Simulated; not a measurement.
# Polarisability and absorbance of two-dimensional ZrSeS (model structure), part 2 of 2

Wanted: the polarisability per area and the absorbance of a ZrSeS (model structure) sheet. The cell was made here by substitution or stacking, whether or not such a phase is known.

DFT, PBE, plane-wave PAW, default files, scalar-relativistic, independent-particle optical response without local fields.

So far: Starting point; Relaxation.

**3. Ground state and bands**

First the ground state: is it a metal or has it a gap?

This step: DFT, PBE, plane-wave PAW, default files, scalar-relativistic, ground state.

File input.yaml:

```yaml
crystal:
  lattice:
    - [3.7414533623, 3.0e-09, 0.0]
    - [-1.8707266837, 3.2401936573, 0.0]
    - [0.0, 0.0, 29.8454194373]
  atoms:
    - { symbol: Zr, position: [0.0, 0.0, 0.3126602283] }
    - { symbol: Se, position: [0.6666666667, 0.3333333333, 0.367571236] }
    - { symbol: S, position: [0.3333333333, 0.6666666667, 0.2661739287] }
  periodic: [true, true, false]
kpoints:
  mp_grid: { grid: [8, 8, 1] }
  band_path:
    path:
      - [0.0, 0.0, 0.0]
      - [0.5, 0.0, 0.0]
      - [0.33333333, 0.33333333, 0.0]
      - [0.0, 0.0, 0.0]
    npoints: 20
scf:
  occupations: { method: fermi_dirac, width: 0.05 }
  n_extra_bands: 7
hamiltonian:
  xc: pbe
  pseudopotentials: { kind: paw }
output:
  forces: true
  stress: true
  populations: true
  write_bands: true
```

Launch:

```console
> dft run input.yaml --threads 4 --pin off --max-ram 8192MiB --backend cpu --events-out ev --progress --plain --runs-dir out
```

Numbers of over 12 decimals in the logs are rounded to 6 here.

The log of the run:

```text
[...]
Crystal: 3 atoms, lattice volume = 361.817 Å³
Basis set: ecut = 420 eV, 7131 PW (Γ), exchange–correlation on 54×54×400 points (8 copies of the dense FFT grid, shifted against one another)
Bands: 24, of which v1, the nominal top of the filled ones, is band 17 counted from 1 (16 counted from 0)
Symmetry: 6 space group operations
[...]
k-points: 10 of 64 (time reversal used)
[...]
SCF iter   1: F=—  HF=-10559.357494 eV  |F-HF|=—  |Δ(HF+E_count)|=         —  Δρ=8.92e-4  dr2=1.71e-2  ethr=1.77e-3  ⟨swp⟩=11.8  Hψ=1742  notcnv=0  defer=5
[...]
SCF iter   8: F=-10559.357278 eV  HF=-10559.357278 eV  |F-HF|=1.30e-8  |Δ(HF+E_count)|=   1.43e-7  Δρ=2.27e-6  dr2=1.24e-8  ethr=2.94e-10  ⟨swp⟩=19.1  Hψ=1589  notcnv=0
SCF 1 converged in 8 iterations: F = -10559.357278 eV  dr2 = 1.24e-8
[...]
NSCF: frozen V_eff on 61 k-points
SCF converged after 8 iterations
Free energy (F): -10559.357278 eV
[...]
Internal energy: -10559.357230 eV  (E = F + TS)
E sigma→0 (E₀):  -10559.357254 eV
Entropy (-TS):   -0.000049 eV (-0.016 meV/atom)
Fermi energy:    -5.516385 eV
[...]
--- Forces (eV/Å), atoms counted from 1 ---
  atom   1  Zr     0.00000000    -0.00000000     0.00719150
  atom   2  Se     0.00000000     0.00000000    -0.00486263
  atom   3  S     -0.00000000    -0.00000000    -0.00231028
  max |Σ_I F_I| component: 1.86e-5 eV/Å
--- 2D stress c σ (N/m, compression-positive) ---
        0.023676       0.000000       0.000000
        0.000000       0.023676       0.000000
        0.000000       0.000000       0.000000
  P = ½ c Tr σ = 0.0237 N/m
--- Band table (eV; the first three rows and the last of 10) ---
  k-point 0: bands = [... 13 lower, -8.7059, -6.9785, -5.8666, -5.8666, -4.6073, -4.6073, -3.8053, -1.1429, ... 3 higher]
  k-point 1: bands = [... 13 lower, -8.6325, -6.9386, -6.6158, -6.2889, -4.5436, -4.1084, -3.5390, -1.7979, ... 3 higher]
  k-point 2: bands = [... 13 lower, -8.5115, -8.2549, -6.7537, -6.6129, -4.7975, -3.4854, -3.1791, -1.8516, ... 3 higher]
  k-point 9: bands = [... 13 lower, -8.7965, -8.0288, -8.0111, -7.5409, -4.0583, -3.3116, -3.0510, -1.4571, ... 3 higher]
  the weakly bound empty levels are not read free of the cell's end (no_gap_told)
--- Löwdin populations: 3 sites ---
  site symbol       q [e]
     0     Zr     11.2127
     1     Se     16.2987
     2      S      6.3540
  spilling = 0.003960 (of n_electrons = 34.000000)
```

It took 7.7 s on 4 threads of Intel Xeon Platinum 8259CL at 2.50GHz (Skylake/Cascade Lake), shared host; peak memory 0.82 GiB; 29 s of CPU time.

Read-outs, printed or worked out from the files:

| Property | Result |
| --- | --- |
| free energy | -10559.3573 eV |
| Fermi energy | -5.516 eV |
| gap by band count | 0.7345 eV |
| electrons | 34 |
| symmetry operations | 6 |
| gap on the path | 0.7345 eV |
| least direct gap on the path | 1.259 eV |

There is a gap, 0.73 eV on the path, so no carriers' term is needed. The cell is left with forces up to 0.01 eV/Å after its relaxation.

Electronic bands along the path, in eV, zero at the Fermi level; v1 is the highest filled band, c1 the lowest empty one:

```tsv
point	v4	v3	v2	v1	c1	c2	c3	c4
Γ	-3.19	-1.46	-0.35	-0.35	0.91	0.91	1.71	4.37
M	-3.02	-2.86	-1.78	-1.36	0.38	2.47	2.76	4.65
K	-3.63	-2.51	-2.31	-2.24	1.62	2.13	2.41	4.21
Γ	-3.19	-1.46	-0.35	-0.35	0.91	0.91	1.71	4.37
```

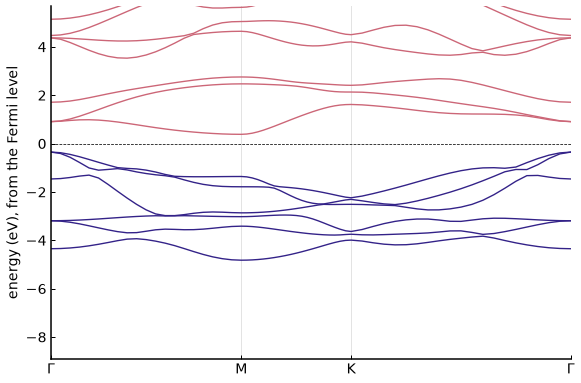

Electronic bands along the path; lines of filled and empty bands in two colours.

**4. Spectrum**

With the density converged, the vertical transitions are summed over the zone.

This step: DFT, PBE, plane-wave PAW, default files, scalar-relativistic, independent-particle optical response without local fields.

input.yaml, the sections that differ from step 3:

```yaml
kpoints:
  mp_grid: { grid: [8, 8, 1] }
scf:
  occupations: { method: fixed }
output:
  optics:
    e_range: [0, 15]
    de: 0.05
    sigma: 0.1
    nscf_kmesh: { grid: [15, 15, 1] }
    bands: { spectra_wanted_up_to: 15 }
# crystal, hamiltonian: as in step 3
```

The log of the run:

```text
[...]
Crystal: 3 atoms, lattice volume = 361.817 Å³
Basis set: ecut = 420 eV, 7131 PW (Γ)
Bands: 21, of which v1, the nominal top of the filled ones, is band 17 counted from 1 (16 counted from 0)
Symmetry: 6 space group operations
[...]
k-points: 10 of 64 (time reversal used)
[...]
SCF iter   1: F=—  HF=-10559.358267 eV  |F-HF|=—  |Δ(HF+E_count)|=         —  Δρ=8.87e-4  dr2=1.64e-2  ethr=1.77e-3  ⟨swp⟩=6.6  Hψ=1102  notcnv=0  defer=20
[...]
SCF iter  13: F=-10559.357337 eV  HF=-10559.357337 eV  |F-HF|=3.64e-12  |Δ(HF+E_count)|=  1.46e-11  Δρ=1.18e-8  dr2=4.01e-13  ethr=1.00e-12  ⟨swp⟩=2.5  Hψ=571  notcnv=0
SCF 1 converged in 13 iterations: F = -10559.357337 eV  dr2 = 4.01e-13
[...]
output.optics: what the bands over the 78 summed would add to eps1, eps2 and the energy-loss function is held between a lower and an upper bound (5 Lanczos steps). eps1, eps2 and their loss function (loss_summed_bands) are given on every row as the summed bands alone make them. Along an axis, on a row where the two bounds hold the loss function to about 1 % of the greater of itself and 0.5 % of |1/eps|, its cell (loss_completed) is given, with the completed eps1 and eps2 that it is formed of (a cell that is left empty reads nan in the table and null in the record). The two bounds hold it so along every axis on all 301 rows up to 15.000 eV. [rest of the remark cut]
SCF converged after 13 iterations
Free energy (F): -10559.357337 eV
[...]
Internal energy: -10559.357337 eV  (E = F + TS)
E sigma→0 (E₀):  -10559.357337 eV
Fermi energy:    -5.866448 eV
[...]
--- Band table (eV; the first three rows and the last of 10) ---
  k-point 0: bands = [... 13 lower, -8.7058, -6.9783, -5.8664, -5.8664, -4.6072, -4.6072, -3.8052, -1.1428]
  k-point 1: bands = [... 13 lower, -8.6323, -6.9384, -6.6156, -6.2888, -4.5435, -4.1083, -3.5389, -1.7977]
  k-point 2: bands = [... 13 lower, -8.5114, -8.2548, -6.7536, -6.6127, -4.7974, -3.4853, -3.1790, -1.8514]
  k-point 9: bands = [... 13 lower, -8.7964, -8.0287, -8.0110, -7.5407, -4.0581, -3.3115, -3.0509, -1.4570]
```

Run time: 49 s. Hardware: 4 threads; peak memory 1.6 GiB; 3.1 min of CPU time.

Read-outs, printed or worked out from the files:

```
static polarisability along x                         : 6.470 Å
onset (0.5 % absorbance, or the direct gap if higher) : 1.259 eV
strongest absorbance peak                             : 1.940 eV
peak absorbance                                       : 18.85 %
least direct gap on the mesh                          : 1.259 eV
bands summed                                          : 78
spectra valid up to                                   : 21.22 eV
program's estimate of the k-sum error in Im epsilon   : 0.05 %
electrons in the f-sum                                : 20.93
```

The absorbance of the free sheet, E ∥ x or y has structure finer than the step of the table below, so its rows give means over 0.5 eV, whole bins alone (the curve runs from 0 to 15 eV). Peaks (eV: height): 1.95: 18.8, 4.00: 8.95, 5.40: 17.8, 7.30: 9.12, 8.65: 12.6, 12.25: 10.9.

Table of absorbance of the free sheet, E ∥ x or y by photon energy; means over each step:

```tsv
photon energy (eV)	absorbance of the free sheet, E ∥ x or y (%)
0.5	0
1.0	0.169
1.5	4.49
2.0	14.4
2.5	5.42
3.0	2.81
3.5	4.23
4.0	8.20
4.5	10.2
5.0	14.8
5.5	16.2
6.0	13.7
6.5	8.18
7.0	6.65
7.5	8.13
8.0	7.39
8.5	9.17
9.0	9.38
9.5	8.61
10.0	9.01
10.5	7.61
11.0	7.43
11.5	8.48
12.0	8.34
12.5	8.70
13.0	8.22
13.5	5.72
14.0	5.09
14.5	5.74
```

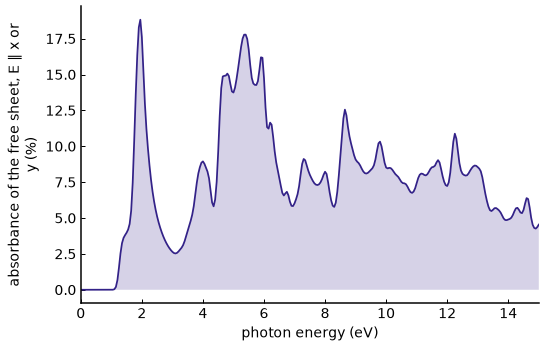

Absorbance of the free sheet, E ∥ x or y against photon energy.

The Im polarisability per area, E ∥ x or y has structure finer than the step of the table below, so its rows give means over 1 eV, whole bins alone (the curve runs from 0 to 15 eV). Peaks (eV: height): 1.9: 18.9, 5.3: 6.42.

Im polarisability per area, E ∥ x or y against photon energy; means over each step:

```tsv
photon energy (eV)	Im polarisability per area, E ∥ x or y (Å)
1	1.05
2	9.48
3	1.82
4	3.01
5	5.67
6	3.99
7	1.75
8	1.55
9	1.88
10	1.51
11	1.18
12	1.25
13	0.999
14	0.633
```

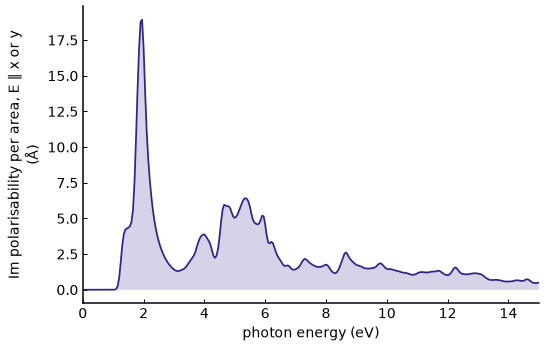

Im polarisability per area, E ∥ x or y, plotted against photon energy.

Table of Re polarisability per area, E ∥ x or y by photon energy:

```tsv
photon energy (eV)	Re polarisability per area, E ∥ x or y (Å)
0	6.47
1	8.44
2	-1.38
3	0.854
4	2.43
5	1.43
6	-2.69
7	-0.740
8	-0.620
9	-0.895
10	-0.931
11	-0.549
12	-0.660
13	-1.05
14	-0.874
15	-0.930
```

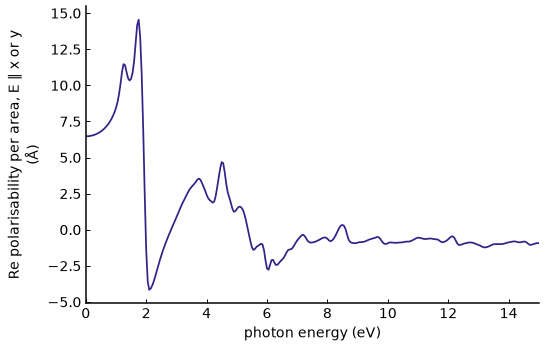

Re polarisability per area, E ∥ x or y, plotted against photon energy.

**5. Static response with local fields**

Perturbation theory gives the static response with local fields and the functional's kernel, and it needs no empty bands.

This step: DFT, PBE, plane-wave PAW, default files, scalar-relativistic, static field response by perturbation theory with local fields.

input.yaml, as its differences from that of step 4:

```diff
@@ -17,8 +17,2 @@
   pseudopotentials: { kind: paw }
-output:
-  optics:
-    e_range: [0, 15]
-    de: 0.05
-    sigma: 0.1
-    nscf_kmesh: { grid: [15, 15, 1] }
-    bands: { spectra_wanted_up_to: 15 }
+dielectric: {}
```

The log of the run:

```text
[...]
Crystal: 3 atoms, lattice volume = 361.817 Å³
Basis set: ecut = 420 eV, 7131 PW (Γ), exchange–correlation on 54×54×400 points (8 copies of the dense FFT grid, shifted against one another)
Bands: 21, of which v1, the nominal top of the filled ones, is band 17 counted from 1 (16 counted from 0)
Symmetry: 6 space group operations
k-points: 21 of 64 (irreducible under 2 space group operations, time reversal used)
[...]
SCF iter   1: F=—  HF=-10559.358451 eV  |F-HF|=—  |Δ(HF+E_count)|=         —  Δρ=8.97e-4  dr2=1.68e-2  ethr=1.77e-3  ⟨swp⟩=6.7  Hψ=2322  notcnv=0  defer=42
[...]
SCF iter  10: F=-10559.357273 eV  HF=-10559.357273 eV  |F-HF|=7.93e-10  |Δ(HF+E_count)|=   3.62e-9  Δρ=7.16e-8  dr2=1.35e-11  ethr=1.00e-12  ⟨swp⟩=12.3  Hψ=2081  notcnv=0
SCF 1 converged in 10 iterations: F = -10559.357273 eV  dr2 = 1.35e-11
[...]
DFPT response loops at Γ: preconditioner auto → none (the input reference at scf.mixing.eps_inf says where Resta's filter doesn't serve); β = 0.50; Broyden in place of MSR1
── the response to a field inside a basis, on 10×10×1 k-points: an SCF that follows is theirs, and a resumed run solves both again ──
Bands: 18, of which v1, the nominal top of the filled ones, is band 17 counted from 1 (16 counted from 0)
k-points: 30
[...]
Eigensolver: Dense (30 Hₖ)
SCF iter   1: F=—  HF=-10559.354976 eV  |F-HF|=—  |Δ(HF+E_count)|=         —  Δρ=8.54e-5  dr2=4.74e-5  ethr=1.00e-1
[...]
SCF iter   6: F=-10559.354972 eV  HF=-10559.354972 eV  |F-HF|=2.18e-9  |Δ(HF+E_count)|=   1.25e-7  Δρ=1.54e-6  dr2=3.49e-9  ethr=4.37e-10
SCF 1 converged in 6 iterations: F = -10559.354972 eV  dr2 = 3.49e-9
[...]
SCF converged after 10 iterations
Free energy (F): -10559.357273 eV
[...]
Internal energy: -10559.357273 eV  (E = F + TS)
E sigma→0 (E₀):  -10559.357273 eV
Fermi energy:    -5.866523 eV
[...]
--- Band table (eV; the first three rows and the last of 21) ---
  k-point 0: bands = [... 13 lower, -8.7059, -6.9784, -5.8665, -5.8665, -4.6072, -4.6072, -3.8053, -1.1428]
  k-point 1: bands = [... 13 lower, -8.6324, -6.9385, -6.6157, -6.2889, -4.5436, -4.1084, -3.5390, -1.7979]
  k-point 2: bands = [... 13 lower, -8.5115, -8.2549, -6.7536, -6.6128, -4.7974, -3.4854, -3.1791, -1.8516]
  k-point 20: bands = [... 13 lower, -8.6698, -8.1479, -7.9801, -7.2311, -4.0870, -3.5502, -2.9137, -1.6921]
--- Dielectric response (ions clamped): 3 representative field directions + reference, inside a basis on a mesh of 100 k-points (Σ response iterations 18) ---
  ε∞ (high-frequency dielectric tensor):
        3.566021     0.000000     0.000000
        0.000000     3.566021     0.000000
        0.000000     0.000000     1.166067
  α∞ (the layer's polarisability for a field applied outside it; Å, Gaussian; ε∞ is over the cell's 29.845 Å):
        6.094360     0.000000     0.000000
        0.000000     6.094360     0.000000
        0.000000     0.000000     0.394412
  Born effective charges Z* (e; rows j = field, columns β = displacement):
    site 0:
         7.23202    0.00000    0.00000
         0.00000    7.23202   -0.00000
         0.00000   -0.00000    0.34944
    site 1:
        -3.48055   -0.00000   -0.00000
        -0.00000   -3.48055    0.00000
        -0.00000    0.00000   -0.14151
    site 2:
        -3.75147   -0.00000   -0.00000
        -0.00000   -3.75147    0.00000
        -0.00000   -0.00000   -0.20793
  Z* charge neutrality: 3.306e-3 e pre-enforcement
  solved inside a basis spanned on kpoints, on 10×10×1 k-points transformed towards the longest dipole: ε∞ is read to err by 1.3e-2, Z* by 6.2e-2 e (field_mesh: kpoints solves on kpoints); Z* is corrected for what the basis lacks
```

It took 49 s on 4 threads; peak memory 1.4 GiB.

Read-outs, printed or worked out from the files:

| Quantity | Value |
| --- | --- |
| static polarisability along x | 6.094 Å |

Polarisability per area with local fields (Å):

```
6.09 0.00 0.00
0.00 6.09 0.00
0.00 0.00 0.39
```

Diagonal elements. Born, by row:

```tsv
atom	Z*xx (e)	Z*yy (e)	Z*zz (e)
Zr1	7.232	7.232	0.349
Se2	-3.481	-3.481	-0.142
S3	-3.751	-3.751	-0.208
```

The principal values of the polarisability per area with local fields are 0.39, 6.09 and 6.09 Å.

**6. What came out**

```json
{
  "gap on the path": "0.735 eV",
  "least direct gap on the path": "1.26 eV",
  "static polarisability along x": "6.47 Å",
  "onset (0.5 % absorbance, or the direct gap if higher)": "1.26 eV",
  "strongest absorbance peak": "1.94 eV",
  "peak absorbance": "18.9 %",
  "static polarisability along x (static response with local fields)": "6.09 Å"
}
```

**Reading.** At this level (PBE, independent particles) the ZrSeS sheet has a static in-plane polarisability of 6.47 Å (6.09 Å with local fields) and absorbs 8.7 % of green light at normal incidence. The gap is indirect (0.73 eV), so absorption without phonons can begin only at the direct gap of 1.26 eV. Lines 0.1 eV wide carry a tail of absorption under the direct gap, past the threshold already at 1.18 eV. In the base run the highest peak of the absorbance is 18.9 % of normally incident light, at 1.94 eV (E ∥ x, up to 15 eV). With local fields and the functional's kernel the static response is 6.09 against 6.47 for independent particles (-6 %). In the base spectrum excitons and phonon-assisted transitions are missing, and so are local fields; PBE gaps are as a rule too small, which pulls the onset down and the polarisability up. In the base run ε includes the program's bounded estimate of what the bands above those summed add. In the base run the cell is 29.8 Å high, and the in-plane polarisability is (ε − 1) times that height over 4π; a run in another cell uses its own height.

[Logs are printed without paths, hosts, clocks, repeated set-up lines and the standing remarks that a program may print on its own settings, such as how far it seeks lower states.]

[Hosts, paths, dates, database ids (printed as entryN), source tags and the programs' standing remarks are cut or masked in the printed files.]
